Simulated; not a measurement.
# AlBH₂ (triplet): PBE, r2SCAN, PBE0, B3LYP, wB97M-V, B2PLYP over vertical spin and charge gaps, cc-pVTZ

Aim: run AlBH₂ (triplet) with these functionals over vertical spin and charge gaps, and hold them against the top wave-function level at the same points.

The runs use an electronic-structure code, Gaussian basis; cc-pVTZ, all electrons in the functionals, frozen cores in the correlation of double hybrids and RPA.

To be run: PBE, r2SCAN, PBE0, B3LYP, wB97M-V, B2PLYP, at charge 0, triplet; charge 0, singlet; charge 0, quintet; charge 1, doublet; charge 1, quartet.

10 further runs of the same task are left out: 4 for a known fault of the program, 6 set aside as unsound or not needed. Runs told in other sessions of the task aren't counted.

### 1 The system

The geometry is a PBE0/def2-TZVP stationary point (not a proven minimum).

4 atoms, charge 0, spin multiplicity 3.

Atoms are counted from 1 here; the program's logs count them from 0.

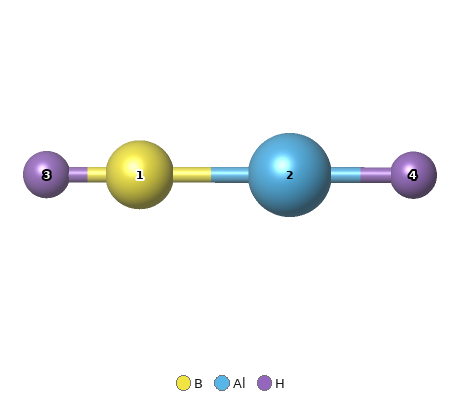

The structure; boron yellow, aluminium blue, hydrogen purple; atoms are numbered from 1 in the order of the file.

No dispersion term is added; wB97M-V holds VV10 nonlocal correlation. B3LYP takes the VWN-RPA correlation.

The geometry shown and the zero of energy belong to the point charge 0, triplet. The yardstick, UCCSDT(Q), and other wave-function levels (R restricted, U unrestricted, valence and pair active spaces) come from earlier runs.

### 2 PBE, charge 0, triplet

Input file in.yaml:

```yaml
crystal:
  periodic: [false, false, false]
  atoms:
    - {symbol: B, position_ang: [0.000000, 0.000000, 1.051329]}
    - {symbol: Al, position_ang: [0.000000, 0.000000, -0.857484]}
    - {symbol: H, position_ang: [0.000000, 0.000000, 2.234417]}
    - {symbol: H, position_ang: [0.000000, 0.000000, -2.428262]}
basis:
  gaussian: {orbitals: cc-pVTZ}
magnetization: {spin_polarized: true, initial_magnetization: 2}
hamiltonian: {xc: {name: PBE}}
output: {orbitals: {seedname: orbitals}}
```

The run is started by

```console
> dft run in.yaml --threads 2 --pin off --events-out ev --progress --plain --max-ram 16896MiB --backend cuda --devices 0, --max-vram 18GiB
```

The log of the run, shortened:

```text
Functional definition: PBE
  name "PBE"
  cite "Perdew, Burke & Ernzerhof, Phys. Rev. Lett. 77, 3865 (1996) doi:10.1103/PhysRevLett.77.3865"
  parent pbe
[...]
605 factors; their error is unknown
[...]
mean field -7297.46360705 eV, -268.1768411608 hartree, gradient 4.8e-6 eV, S^2 2.006703; 0 other end points of the search recorded, 0 dependent functions left out
reference -7297.46364759 eV, -268.1768426504 hartree; 11, 9 occupied and 81, 83 virtual orbitals, 605 factors
Total energy: -7297.46364759 eV, -268.1768426504 hartree
```

It took 1.9 s on 1 × H100 (card shared with other runs) with 2 threads of AMD EPYC 7R13, shared host; peak host memory 0.79 GiB.

From the report: ⟨S²⟩ of the determinant 2.007 (pure triplet: 2.00).

### 3 PBE, charge 0, singlet

Changes to in.yaml since step 2:

```diff
@@ -9,3 +9,3 @@
   gaussian: {orbitals: cc-pVTZ}
-magnetization: {spin_polarized: true, initial_magnetization: 2}
+magnetization: {spin_polarized: true, initial_magnetization: 0}
 hamiltonian: {xc: {name: PBE}}
```

The run is started by

```console
> dft run in.yaml --threads 1 --pin off --events-out ev --progress --plain --max-ram 2816MiB --backend cpu
```

The log of the run, shortened:

```text
Functional definition: PBE
  name "PBE"
  cite "Perdew, Burke & Ernzerhof, Phys. Rev. Lett. 77, 3865 (1996) doi:10.1103/PhysRevLett.77.3865"
  parent pbe
[...]
605 factors; their error is unknown
[...]
mean field -7297.24787440 eV, -268.1689131319 hartree, gradient 1.8e-5 eV, S^2 1.006972; 8 other end points of the search recorded, 0 dependent functions left out
reference -7297.24791212 eV, -268.1689145181 hartree; 10, 10 occupied and 82, 82 virtual orbitals, 605 factors
Total energy: -7297.24791212 eV, -268.1689145181 hartree
```

Wall time 7.5 s (1 thread of AMD EPYC 7R13, shared host).

From the report: ⟨S²⟩ of the determinant 1.007 (pure singlet: 0.00). The determinant of PBE (⟨S²⟩ 1.01) is far from a pure spin state, so its energy mixes those of several spin states; that is harmless only where they are near-degenerate.

From charge 0, triplet: +0.216 eV.

### 4 PBE, charge 0, quintet

Changes to in.yaml since step 3:

```diff
@@ -9,3 +9,3 @@
   gaussian: {orbitals: cc-pVTZ}
-magnetization: {spin_polarized: true, initial_magnetization: 0}
+magnetization: {spin_polarized: true, initial_magnetization: 4}
 hamiltonian: {xc: {name: PBE}}
```

The run is started by

```console
> dft run in.yaml --threads 2 --pin off --events-out ev --progress --plain --max-ram 16896MiB --backend cuda --devices 0, --max-vram 18GiB
```

The log of the run, shortened:

```text
Functional definition: PBE
  name "PBE"
  cite "Perdew, Burke & Ernzerhof, Phys. Rev. Lett. 77, 3865 (1996) doi:10.1103/PhysRevLett.77.3865"
  parent pbe
[...]
605 factors; their error is unknown
[...]
mean field -7292.24146367 eV, -267.9849309309 hartree, gradient 4.7e-5 eV, S^2 6.002783; 5 other end points of the search recorded, 0 dependent functions left out
reference -7292.24150354 eV, -267.9849323962 hartree; 12, 8 occupied and 80, 84 virtual orbitals, 605 factors
Total energy: -7292.24150354 eV, -267.9849323962 hartree
```

Wall time 8.5 s (1 × H100 (card shared with other runs) with 2 threads of AMD EPYC 7R13, shared host); peak host memory 0.8 GiB.

From the report: ⟨S²⟩ of the determinant 6.003 (pure quintet: 6.00).

From charge 0, triplet: +5.222 eV.

### 5 PBE, charge 1, doublet

Changes to in.yaml since step 4:

```diff
@@ -9,3 +9,4 @@
   gaussian: {orbitals: cc-pVTZ}
-magnetization: {spin_polarized: true, initial_magnetization: 4}
+total_charge: 1
+magnetization: {spin_polarized: true, initial_magnetization: 1}
 hamiltonian: {xc: {name: PBE}}
```

Same command.

The log of the run, shortened:

```text
Functional definition: PBE
  name "PBE"
  cite "Perdew, Burke & Ernzerhof, Phys. Rev. Lett. 77, 3865 (1996) doi:10.1103/PhysRevLett.77.3865"
  parent pbe
[...]
605 factors; their error is unknown
[...]
mean field -7289.63358407 eV, -267.8890931233 hartree, gradient 3.3e-5 eV, S^2 0.753815; 1 other end points of the search recorded, 0 dependent functions left out
reference -7289.63362702 eV, -267.8890947020 hartree; 10, 9 occupied and 82, 83 virtual orbitals, 605 factors
Total energy: -7289.63362702 eV, -267.8890947020 hartree
```

Run time: 3.2 s. Hardware: 1 × H100 (card shared with other runs) with 2 threads of AMD EPYC 7R13, shared host; peak host memory 0.79 GiB.

From the report: ⟨S²⟩ of the determinant 0.754 (pure doublet: 0.75).

From charge 0, triplet: +7.830 eV.

### 6 PBE, charge 1, quartet

Changes to in.yaml since step 5:

```diff
@@ -10,3 +10,3 @@
 total_charge: 1
-magnetization: {spin_polarized: true, initial_magnetization: 1}
+magnetization: {spin_polarized: true, initial_magnetization: 3}
 hamiltonian: {xc: {name: PBE}}
```

Same command.

The log of the run, shortened:

```text
Functional definition: PBE
  name "PBE"
  cite "Perdew, Burke & Ernzerhof, Phys. Rev. Lett. 77, 3865 (1996) doi:10.1103/PhysRevLett.77.3865"
  parent pbe
[...]
605 factors; their error is unknown
[...]
mean field -7286.65212107 eV, -267.7795263790 hartree, gradient 5.3e-5 eV, S^2 3.754296; 0 other end points of the search recorded, 0 dependent functions left out
reference -7286.65216533 eV, -267.7795280056 hartree; 11, 8 occupied and 81, 84 virtual orbitals, 605 factors
Total energy: -7286.65216533 eV, -267.7795280056 hartree
```

It took 2.6 s on 1 × H100 (card shared with other runs) with 2 threads of AMD EPYC 7R13, shared host; peak host memory 0.79 GiB.

From the report: ⟨S²⟩ of the determinant 3.754 (pure quartet: 3.75).

From charge 0, triplet: +10.811 eV.

### 7 r2SCAN, charge 0, triplet

Changes to in.yaml since step 6:

```diff
@@ -9,5 +9,4 @@
   gaussian: {orbitals: cc-pVTZ}
-total_charge: 1
-magnetization: {spin_polarized: true, initial_magnetization: 3}
-hamiltonian: {xc: {name: PBE}}
-output: {orbitals: {seedname: orbitals}}
+magnetization: {spin_polarized: true, initial_magnetization: 2}
+hamiltonian: {xc: {name: r2SCAN}}
+output: {forces: true}
```

The command is unchanged.

The log of the run:

```text
Functional definition: r2SCAN
  name "r2SCAN"
  cite "Furness, Kaplan, Ning, Perdew & Sun, J. Phys. Chem. Lett. 11, 8208 (2020) doi:10.1021/acs.jpclett.0c02405"
  cite "Furness, Kaplan, Ning, Perdew & Sun, J. Phys. Chem. Lett. 11, 9248 (2020) doi:10.1021/acs.jpclett.0c03077"
  parent r2scan
  parameter k0 = 0.174
  parameter k1 = 0.065
  parameter a1 = 4.9479
  exchange = r2scan_x(k0 = k0, k1 = k1, a1 = a1)
  correlation = r2scan_c
605 factors; their error is unknown
mean field evaluation 1: about -7297.4388 eV, gradient 2.1e1 eV
mean field evaluation 2: about -7289.4776 eV, gradient 3.2e1 eV
mean field evaluation 4: about -7301.2567 eV, gradient 1.2e0 eV
mean field evaluation 8: about -7301.2709 eV, gradient 3.9e-2 eV
mean field evaluation 16: about -7301.2589 eV, gradient 2.4e-5 eV
mean field -7301.25889783 eV, -268.3163155242 hartree, gradient 2.9e-5 eV, S^2 2.013768; 0 other end points of the search recorded, 0 dependent functions left out
the calculation of the forces begins
reference -7301.25891346 eV, -268.3163160986 hartree; 11, 9 occupied and 81, 83 virtual orbitals, 605 factors
Total energy: -7301.25891346 eV, -268.3163160986 hartree
Atom 0 at     0.000000     0.000000     1.051329 Å, force     0.000000    -0.000000     0.194151 eV/Å
Atom 1 at     0.000000     0.000000    -0.857484 Å, force    -0.000000    -0.000000    -0.157573 eV/Å
Atom 2 at     0.000000     0.000000     2.234417 Å, force     0.000000     0.000000    -0.018799 eV/Å
Atom 3 at     0.000000     0.000000    -2.428262 Å, force     0.000000     0.000000    -0.017779 eV/Å
Dipole moment:    -0.000000    -0.000000    -0.334060 e Å
```

It took 2.2 s on 1 × H100 (card shared with other runs) with 2 threads of AMD EPYC 7R13, shared host; peak host memory 0.81 GiB.

From the report: ⟨S²⟩ of the determinant 2.014 (pure triplet: 2.00).

### 8 r2SCAN, charge 0, singlet

Changes to in.yaml since step 7:

```diff
@@ -9,3 +9,3 @@
   gaussian: {orbitals: cc-pVTZ}
-magnetization: {spin_polarized: true, initial_magnetization: 2}
+magnetization: {spin_polarized: true, initial_magnetization: 0}
 hamiltonian: {xc: {name: r2SCAN}}
```

The run is started by

```console
> dft run in.yaml --threads 1 --pin off --events-out ev --progress --plain --max-ram 2816MiB --backend cpu
```

The log of the run:

```text
Functional definition: r2SCAN
  name "r2SCAN"
  cite "Furness, Kaplan, Ning, Perdew & Sun, J. Phys. Chem. Lett. 11, 8208 (2020) doi:10.1021/acs.jpclett.0c02405"
  cite "Furness, Kaplan, Ning, Perdew & Sun, J. Phys. Chem. Lett. 11, 9248 (2020) doi:10.1021/acs.jpclett.0c03077"
  parent r2scan
  parameter k0 = 0.174
  parameter k1 = 0.065
  parameter a1 = 4.9479
  exchange = r2scan_x(k0 = k0, k1 = k1, a1 = a1)
  correlation = r2scan_c
605 factors; their error is unknown
mean field evaluation 1: about -7296.3440 eV, gradient 2.1e1 eV
mean field evaluation 2: about -7287.2592 eV, gradient 3.3e1 eV
mean field evaluation 4: about -7300.1227 eV, gradient 2.9e0 eV
mean field evaluation 8: about -7300.2020 eV, gradient 3.7e-2 eV
mean field evaluation 16: about -7300.7687 eV, gradient 3.4e0 eV
mean field evaluation 32: about -7301.1392 eV, gradient 1.5e-1 eV
mean field evaluation 64: about -7300.1884 eV, gradient 1.5e-4 eV
mean field evaluation 96: about -7299.9749 eV, gradient 4.4e0 eV
mean field -7301.13929823 eV, -268.3119203199 hartree, gradient 3.6e-5 eV, S^2 1.014696; 7 other end points of the search recorded, 0 dependent functions left out
the calculation of the forces begins
reference -7301.13931363 eV, -268.3119208860 hartree; 10, 10 occupied and 82, 82 virtual orbitals, 605 factors
Total energy: -7301.13931363 eV, -268.3119208860 hartree
Atom 0 at     0.000000     0.000000     1.051329 Å, force     0.000000    -0.000000     0.314720 eV/Å
Atom 1 at     0.000000     0.000000    -0.857484 Å, force     0.000000     0.000000    -0.263422 eV/Å
Atom 2 at     0.000000     0.000000     2.234417 Å, force    -0.000000    -0.000000    -0.039716 eV/Å
Atom 3 at     0.000000     0.000000    -2.428262 Å, force    -0.000000    -0.000000    -0.011583 eV/Å
Dipole moment:    -0.000000    -0.000000    -0.316710 e Å
```

Run time: 15 s. Hardware: 1 thread of AMD EPYC 7R13, shared host.

From the report: ⟨S²⟩ of the determinant 1.015 (pure singlet: 0.00). The determinant of r2SCAN (⟨S²⟩ 1.01) is far from a pure spin state, so its energy mixes those of several spin states; that is harmless only where they are near-degenerate.

From charge 0, triplet: +0.120 eV.

### 9 r2SCAN, charge 0, quintet

Changes to in.yaml since step 8:

```diff
@@ -9,4 +9,3 @@
   gaussian: {orbitals: cc-pVTZ}
-magnetization: {spin_polarized: true, initial_magnetization: 0}
+magnetization: {spin_polarized: true, initial_magnetization: 4}
 hamiltonian: {xc: {name: r2SCAN}}
-output: {forces: true}
```

The run is started by

```console
> dft run in.yaml --threads 2 --pin off --events-out ev --progress --plain --max-ram 16896MiB --backend cuda --devices 0, --max-vram 18GiB
```

The log of the run, shortened:

```text
Functional definition: r2SCAN
  name "r2SCAN"
  cite "Furness, Kaplan, Ning, Perdew & Sun, J. Phys. Chem. Lett. 11, 8208 (2020) doi:10.1021/acs.jpclett.0c02405"
  cite "Furness, Kaplan, Ning, Perdew & Sun, J. Phys. Chem. Lett. 11, 9248 (2020) doi:10.1021/acs.jpclett.0c03077"
  parent r2scan
[...]
605 factors; their error is unknown
[...]
mean field -7296.05872237 eV, -268.1252126009 hartree, gradient 2.9e-5 eV, S^2 6.006316; 4 other end points of the search recorded, 0 dependent functions left out
reference -7296.05873803 eV, -268.1252131763 hartree; 12, 8 occupied and 80, 84 virtual orbitals, 605 factors
Total energy: -7296.05873803 eV, -268.1252131763 hartree
```

Wall time 8 s (1 × H100 (card shared with other runs) with 2 threads of AMD EPYC 7R13, shared host); peak host memory 0.82 GiB.

From the report: ⟨S²⟩ of the determinant 6.006 (pure quintet: 6.00).

From charge 0, triplet: +5.200 eV.

### 10 r2SCAN, charge 1, doublet

Changes to in.yaml since step 9:

```diff
@@ -9,3 +9,4 @@
   gaussian: {orbitals: cc-pVTZ}
-magnetization: {spin_polarized: true, initial_magnetization: 4}
+total_charge: 1
+magnetization: {spin_polarized: true, initial_magnetization: 1}
 hamiltonian: {xc: {name: r2SCAN}}
```

Same command.

The log of the run, shortened:

```text
Functional definition: r2SCAN
  name "r2SCAN"
  cite "Furness, Kaplan, Ning, Perdew & Sun, J. Phys. Chem. Lett. 11, 8208 (2020) doi:10.1021/acs.jpclett.0c02405"
  cite "Furness, Kaplan, Ning, Perdew & Sun, J. Phys. Chem. Lett. 11, 9248 (2020) doi:10.1021/acs.jpclett.0c03077"
  parent r2scan
[...]
605 factors; their error is unknown
[...]
mean field -7293.41729828 eV, -268.0281420561 hartree, gradient 4.5e-5 eV, S^2 0.757888; 1 other end points of the search recorded, 0 dependent functions left out
reference -7293.41731461 eV, -268.0281426562 hartree; 10, 9 occupied and 82, 83 virtual orbitals, 605 factors
Total energy: -7293.41731461 eV, -268.0281426562 hartree
```

It took 3.5 s on 1 × H100 (card shared with other runs) with 2 threads of AMD EPYC 7R13, shared host; peak host memory 0.81 GiB.

From the report: ⟨S²⟩ of the determinant 0.758 (pure doublet: 0.75).

From charge 0, triplet: +7.842 eV.

### 11 r2SCAN, charge 1, quartet

Changes to in.yaml since step 10:

```diff
@@ -10,3 +10,3 @@
 total_charge: 1
-magnetization: {spin_polarized: true, initial_magnetization: 1}
+magnetization: {spin_polarized: true, initial_magnetization: 3}
 hamiltonian: {xc: {name: r2SCAN}}
```

Same command.

The log of the run, shortened:

```text
Functional definition: r2SCAN
  name "r2SCAN"
  cite "Furness, Kaplan, Ning, Perdew & Sun, J. Phys. Chem. Lett. 11, 8208 (2020) doi:10.1021/acs.jpclett.0c02405"
  cite "Furness, Kaplan, Ning, Perdew & Sun, J. Phys. Chem. Lett. 11, 9248 (2020) doi:10.1021/acs.jpclett.0c03077"
  parent r2scan
[...]
605 factors; their error is unknown
[...]
mean field -7290.43038533 eV, -267.9183750296 hartree, gradient 2.4e-5 eV, S^2 3.757865; 0 other end points of the search recorded, 0 dependent functions left out
reference -7290.43040211 eV, -267.9183756464 hartree; 11, 8 occupied and 81, 84 virtual orbitals, 605 factors
Total energy: -7290.43040211 eV, -267.9183756464 hartree
```

Wall time 4.3 s (1 × H100 (card shared with other runs) with 2 threads of AMD EPYC 7R13, shared host); peak host memory 0.81 GiB.

From the report: ⟨S²⟩ of the determinant 3.758 (pure quartet: 3.75).

From charge 0, triplet: +10.829 eV.

### 12 PBE0, charge 0, triplet

Changes to in.yaml since step 11:

```diff
@@ -9,4 +9,4 @@
   gaussian: {orbitals: cc-pVTZ}
-total_charge: 1
-magnetization: {spin_polarized: true, initial_magnetization: 3}
-hamiltonian: {xc: {name: r2SCAN}}
+magnetization: {spin_polarized: true, initial_magnetization: 2}
+hamiltonian: {xc: {name: PBE0}}
+output: {forces: true, orbitals: {seedname: orbitals}}
```

The command is unchanged.

The log of the run, shortened:

```text
Functional definition: PBE0
  name "PBE0"
  cite "Adamo & Barone, J. Chem. Phys. 110, 6158 (1999) doi:10.1063/1.478522"
  cite "Perdew, Burke & Ernzerhof, Phys. Rev. Lett. 77, 3865 (1996) doi:10.1103/PhysRevLett.77.3865"
  parent pbe
[...]
617 factors; their error is unknown
[...]
mean field -7298.29280439 eV, -268.2073136008 hartree, gradient 3.7e-5 eV, S^2 2.007233; 0 other end points of the search recorded, 0 dependent functions left out
[...]
Total energy: -7298.29283502 eV, -268.2073147263 hartree
Atom 0 at     0.000000     0.000000     1.051329 Å, force    -0.000000     0.000000     0.075038 eV/Å
Atom 1 at     0.000000     0.000000    -0.857484 Å, force    -0.000000    -0.000000    -0.044662 eV/Å
Atom 2 at     0.000000     0.000000     2.234417 Å, force     0.000000    -0.000000    -0.015321 eV/Å
Atom 3 at     0.000000     0.000000    -2.428262 Å, force     0.000000     0.000000    -0.015055 eV/Å
Dipole moment:    -0.000000    -0.000000    -0.346295 e Å
```

It took 1.4 s on 1 × H100 (card shared with other runs) with 2 threads of AMD EPYC 7R13, shared host; peak host memory 0.82 GiB.

From the report: ⟨S²⟩ of the determinant 2.007 (pure triplet: 2.00).

### 13 PBE0, charge 0, singlet

Changes to in.yaml since step 12:

```diff
@@ -9,3 +9,3 @@
   gaussian: {orbitals: cc-pVTZ}
-magnetization: {spin_polarized: true, initial_magnetization: 2}
+magnetization: {spin_polarized: true, initial_magnetization: 0}
 hamiltonian: {xc: {name: PBE0}}
```

The run is started by

```console
> dft run in.yaml --threads 1 --pin off --events-out ev --progress --plain --max-ram 2816MiB --backend cpu
```

The log of the run, shortened:

```text
Functional definition: PBE0
  name "PBE0"
  cite "Adamo & Barone, J. Chem. Phys. 110, 6158 (1999) doi:10.1063/1.478522"
  cite "Perdew, Burke & Ernzerhof, Phys. Rev. Lett. 77, 3865 (1996) doi:10.1103/PhysRevLett.77.3865"
  parent pbe
[...]
617 factors; their error is unknown
[...]
mean field -7298.07266071 eV, -268.1992234697 hartree, gradient 1.9e-5 eV, S^2 1.008623; 3 other end points of the search recorded, 0 dependent functions left out
[...]
Total energy: -7298.07268919 eV, -268.1992245163 hartree
Atom 0 at     0.000000     0.000000     1.051329 Å, force    -0.000000     0.000000     0.150391 eV/Å
Atom 1 at     0.000000     0.000000    -0.857484 Å, force    -0.000000    -0.000000    -0.125194 eV/Å
Atom 2 at     0.000000     0.000000     2.234417 Å, force     0.000000    -0.000000    -0.024384 eV/Å
Atom 3 at     0.000000     0.000000    -2.428262 Å, force     0.000000     0.000000    -0.000813 eV/Å
Dipole moment:    -0.000000    -0.000000    -0.327492 e Å
```

Wall time 4.8 s (1 thread of AMD EPYC 7R13, shared host).

From the report: ⟨S²⟩ of the determinant 1.009 (pure singlet: 0.00). The determinant of PBE0 (⟨S²⟩ 1.01) is far from a pure spin state, so its energy mixes those of several spin states; that is harmless only where they are near-degenerate.

From charge 0, triplet: +0.220 eV.

### 14 PBE0, charge 0, quintet

Changes to in.yaml since step 13:

```diff
@@ -9,4 +9,4 @@
   gaussian: {orbitals: cc-pVTZ}
-magnetization: {spin_polarized: true, initial_magnetization: 0}
+magnetization: {spin_polarized: true, initial_magnetization: 4}
 hamiltonian: {xc: {name: PBE0}}
-output: {forces: true, orbitals: {seedname: orbitals}}
+output: {orbitals: {seedname: orbitals}}
```

The run is started by

```console
> dft run in.yaml --threads 2 --pin off --events-out ev --progress --plain --max-ram 16896MiB --backend cuda --devices 0, --max-vram 18GiB
```

The log of the run, shortened:

```text
Functional definition: PBE0
  name "PBE0"
  cite "Adamo & Barone, J. Chem. Phys. 110, 6158 (1999) doi:10.1063/1.478522"
  cite "Perdew, Burke & Ernzerhof, Phys. Rev. Lett. 77, 3865 (1996) doi:10.1103/PhysRevLett.77.3865"
  parent pbe
[...]
617 factors; their error is unknown
[...]
mean field -7292.89666589 eV, -268.0090091686 hartree, gradient 1.7e-5 eV, S^2 6.003779; 1 other end points of the search recorded, 0 dependent functions left out
reference -7292.89669554 eV, -268.0090102583 hartree; 12, 8 occupied and 80, 84 virtual orbitals, 617 factors
Total energy: -7292.89669554 eV, -268.0090102583 hartree
```

It took 3.3 s on 1 × H100 (card shared with other runs) with 2 threads of AMD EPYC 7R13, shared host; peak host memory 0.81 GiB.

From the report: ⟨S²⟩ of the determinant 6.004 (pure quintet: 6.00).

From charge 0, triplet: +5.396 eV.

### 15 PBE0, charge 1, doublet

Changes to in.yaml since step 14:

```diff
@@ -9,3 +9,4 @@
   gaussian: {orbitals: cc-pVTZ}
-magnetization: {spin_polarized: true, initial_magnetization: 4}
+total_charge: 1
+magnetization: {spin_polarized: true, initial_magnetization: 1}
 hamiltonian: {xc: {name: PBE0}}
```

The command is unchanged.

The log of the run, shortened:

```text
Functional definition: PBE0
  name "PBE0"
  cite "Adamo & Barone, J. Chem. Phys. 110, 6158 (1999) doi:10.1063/1.478522"
  cite "Perdew, Burke & Ernzerhof, Phys. Rev. Lett. 77, 3865 (1996) doi:10.1103/PhysRevLett.77.3865"
  parent pbe
[...]
617 factors; their error is unknown
[...]
mean field -7290.54945675 eV, -267.9227508237 hartree, gradient 3.6e-5 eV, S^2 0.754386; 0 other end points of the search recorded, 0 dependent functions left out
reference -7290.54948910 eV, -267.9227520125 hartree; 10, 9 occupied and 82, 83 virtual orbitals, 617 factors
Total energy: -7290.54948910 eV, -267.9227520125 hartree
```

Wall time 3.1 s (1 × H100 (card shared with other runs) with 2 threads of AMD EPYC 7R13, shared host); peak host memory 0.8 GiB.

From the report: ⟨S²⟩ of the determinant 0.754 (pure doublet: 0.75).

From charge 0, triplet: +7.743 eV.

(Part 1 of 3 ends here.)
